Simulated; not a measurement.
# CH3S+ (singlet): correlated methods under varied settings

Aim: run CH3S+ (singlet) at one geometry under a spread of methods and options, and see what each costs and gives.

Method: the settings change from run to run; program: unnamed code, Gaussian basis.

19 further runs of the same task are left out: 10 that didn't finish, 9 set aside as unsound or not needed. Runs told in other sessions of the task aren't counted.

### 1 What is computed

The geometry is a PBE0/def2-TZVP stationary point (not a proven minimum) of the parent state, kept for this charge and spin.

5 atoms, charge 1, spin multiplicity 1.

Atoms are counted from 1 here; the program's logs count them from 0.

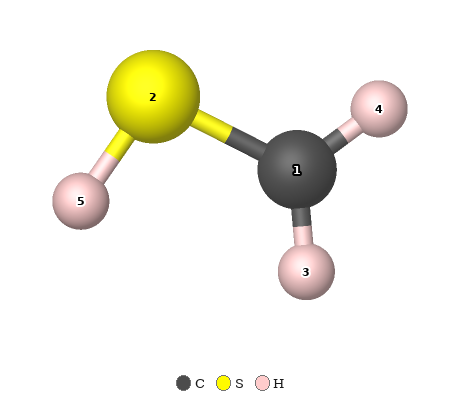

The structure; carbon dark grey, sulfur yellow, hydrogen pink; atoms are numbered from 1 in the order of the file.

### 2 HF/def2-mTZVP

File in.yaml:

```yaml
crystal:
  periodic: [false, false, false]
  atoms:
    - {symbol: C, position_ang: [0.000000, 0.049608, 1.179588]}
    - {symbol: S, position_ang: [0.000000, -0.061689, -0.524179]}
    - {symbol: H, position_ang: [0.000000, 0.998979, 1.690196]}
    - {symbol: H, position_ang: [0.000000, -0.879228, 1.728954]}
    - {symbol: H, position_ang: [0.000000, 1.251603, -0.799831]}
basis:
  gaussian: {orbitals: def2-mTZVP, fitting: {mean_field: def2-universal-jkfit}, point_charges: [{charge: 1.00, position_ang: [2.695, 0.249, -0.681]}]}
total_charge: 1
magnetization: {spin_polarized: false}
hamiltonian: {xc: hf}
scf: {lower_state_search: off}
output: {orbitals: {seedname: orbitals}}
```

The run is started by

```
$ dft run in.yaml --threads 1 --pin off --events-out ev --progress --plain --max-ram 2393MiB
```

What it wrote:

```text
Functional definition: HF
  name "HF"
  cite "Fock, Z. Phys. 61, 126 (1930) doi:10.1007/BF01340294"
  parent pbe
  exchange = exact_x
  correlation = 0
these checks for a lower state are left out or cut short: stability, starts, cluster_reference, orbital_swaps, neighbouring_geometries, increment
257 factors; integrals over basis functions are off by at most 5.5e-1 eV
mean field evaluation 1: about -11881.5652 eV, gradient 1.9e1 eV
mean field evaluation 2: about -11882.6173 eV, gradient 7.5e0 eV
mean field evaluation 4: about -11882.8062 eV, gradient 1.1e0 eV
mean field evaluation 8: about -11882.8146 eV, gradient 1.7e-6 eV
mean field -11882.81464071 eV, -436.6853835849 hartree, gradient 1.7e-6 eV, S^2 0.000000; 0 other end points of the search recorded, 0 dependent functions left out
reference -11882.81464071 eV, -436.6853835849 hartree; 12, 12 occupied and 38, 38 virtual orbitals, 257 factors
Total energy: -11882.81464071 eV, -436.6853835849 hartree
Checks for a lower state left out: stability, starts, cluster_reference, orbital_swaps, neighbouring_geometries, increment
```

Run time: 0.12 s. Hardware: 1 thread of Intel Xeon at 2.60GHz, shared host.

### 3 HF/cc-pVDZ

Edit in.yaml of step 2 so:

```diff
@@ -9,7 +9,7 @@
 basis:
-  gaussian: {orbitals: def2-mTZVP, fitting: {mean_field: def2-universal-jkfit}, point_charges: [{charge: 1.00, position_ang: [2.695, 0.249, -0.681]}]}
+  gaussian: {orbitals: cc-pVDZ}
 total_charge: 1
-magnetization: {spin_polarized: false}
+magnetization: {spin_polarized: true, initial_magnetization: 0}
 hamiltonian: {xc: hf}
-scf: {lower_state_search: off}
+scf: {lower_state_search: light}
 output: {orbitals: {seedname: orbitals}}
```

Same command.

What it wrote:

```text
Functional definition: HF
  name "HF"
  cite "Fock, Z. Phys. 61, 126 (1930) doi:10.1007/BF01340294"
  parent pbe
  exchange = exact_x
  correlation = 0
454 factors; integrals over basis functions are off by at most 1.4e-3 eV
mean field evaluation 1: about -11885.5722 eV, gradient 1.2e1 eV
mean field evaluation 2: about -11885.6294 eV, gradient 1.2e1 eV
mean field evaluation 4: about -11886.6947 eV, gradient 1.7e0 eV
mean field evaluation 8: about -11886.7322 eV, gradient 2.7e-1 eV
mean field evaluation 16: about -11886.7155 eV, gradient 1.0e0 eV
mean field evaluation 32: about -11886.7362 eV, gradient 9.9e-6 eV
mean field evaluation 64: about -11886.7302 eV, gradient 1.3e-1 eV
mean field evaluation 96: about -11886.7362 eV, gradient 9.3e-6 eV
mean field -11886.73621581 eV, -436.8294988117 hartree, gradient 9.3e-6 eV, S^2 0.074900; 2 other end points of the search recorded, 0 dependent functions left out
reference -11886.73621581 eV, -436.8294988117 hartree; 12, 12 occupied and 35, 35 virtual orbitals, 454 factors
Total energy: -11886.73621581 eV, -436.8294988117 hartree
```

Wall time 0.66 s (1 thread of Intel Xeon at 2.60GHz, shared host).

From the report: ⟨S²⟩ of the determinant 0.075 (pure singlet: 0.00).

### 4 CCSDT(Q) on UHF/STO-3G

Edit in.yaml of step 3 so:

```diff
@@ -9,7 +9,6 @@
 basis:
-  gaussian: {orbitals: cc-pVDZ}
+  gaussian: {orbitals: STO-3G, point_charges: [{charge: 1.00, position_ang: [4.913, -0.053, 0.754]}]}
 total_charge: 1
 magnetization: {spin_polarized: true, initial_magnetization: 0}
-hamiltonian: {xc: hf}
-scf: {lower_state_search: light}
-output: {orbitals: {seedname: orbitals}}
+correlation: {method: ccsdt_q, electrons: valence}
+output: {forces: true}
```

Launched as before.

What it wrote (excerpt; [...] marks lines left out):

```text
Functional definition: HF
  name "HF"
  cite "Fock, Z. Phys. 61, 126 (1930) doi:10.1007/BF01340294"
  parent pbe
[...]
281 factors; integrals over basis functions are off by at most 3.1e-8 eV
[...]
mean field -11754.12024636 eV, -431.9559518250 hartree, gradient 1.1e-6 eV, S^2 0.547330; 5 other end points of the search recorded, 0 dependent functions left out
determinant -11754.12024636 eV, -431.9559518250 hartree, with singles and doubles -11757.68281868 eV, -432.0868739429 hartree
determinant -11753.85601343 eV, -431.9462414438 hartree, with singles and doubles -11757.68232878 eV, -432.0868559395 hartree
determinant -11754.12024636 eV, -431.9559518250 hartree, with singles and doubles -11757.71061019 eV, -432.0878952621 hartree
determinant -11753.85601343 eV, -431.9462414438 hartree, with singles and doubles -11757.68032371 eV, -432.0867822542 hartree
[...]
reference -11754.12024636 eV, -431.9559518250 hartree; 6, 6 occupied and 5, 5 virtual orbitals, 281 factors
second order -2.16103453 eV of doubles, -0.00000000 eV of singles
cycle   1  -2.65461508 eV  change   -4.9e-1 eV  update   8.7e-2
[...]
cycle  18  -3.68077678 eV  change   -7.1e-7 eV  update   1.6e-7
perturbative correction -0.01302008 eV, -0.0004784789 hartree
[...]
Total energy: -11757.81404321 eV, -432.0916963555 hartree
Atom 0 at     0.000000     0.049608     1.179588 Å, force    -0.079013    -0.118860    -3.000096 eV/Å
Atom 1 at     0.000000    -0.061689    -0.524179 Å, force    -0.248539    -1.586089     1.309191 eV/Å
Atom 2 at     0.000000     0.998979     1.690196 Å, force    -0.084382     1.537190     0.904864 eV/Å
Atom 3 at     0.000000    -0.879228     1.728954 Å, force    -0.040447    -1.414283     0.964329 eV/Å
Atom 4 at     0.000000     1.251603    -0.799831 Å, force    -0.081131     1.616062    -0.237657 eV/Å
Dipole moment:    -0.027702     0.261514     0.145586 e Å
```

Run time: 10 s. Hardware: 1 thread of Intel Xeon at 2.60GHz, shared host; peak memory 0.27 GiB.

From the report: ⟨S²⟩ of the determinant 0.547 (pure singlet: 0.00); correlation -3.6938 eV; T1 0.090; largest double amplitude 0.30. The determinant of CCSDT(Q) (⟨S²⟩ 0.55) is far from a pure spin state, so its energy mixes those of several spin states; high orders of coupled cluster remove much of that, low ones don't.

### 5 All runs side by side

```
                                         level  correlated  functions  energy (eV)    time
         HF/def2-mTZVP (beside a point charge)                     50  -11882.8146  0.12 s
                                    HF/cc-pVDZ                     47  -11886.7362  0.66 s
CCSDT(Q) on UHF/STO-3G (beside a point charge)     valence         17  -11757.8140    10 s
```

### 6 Outcome

| quantity | value |
| --- | --- |
| runs | 3 |
| quickest | HF/def2-mTZVP (beside a point charge), 0.12 s |
| slowest | CCSDT(Q) on UHF/STO-3G (beside a point charge), 10 s |

What this shows: Total energies in different bases, with other cores or another treatment of relativity can't be set against each other. CCSDT(Q) on UHF/STO-3G (beside a point charge) took 84 times as long as HF/def2-mTZVP (beside a point charge); the jobs differ in more than the method.
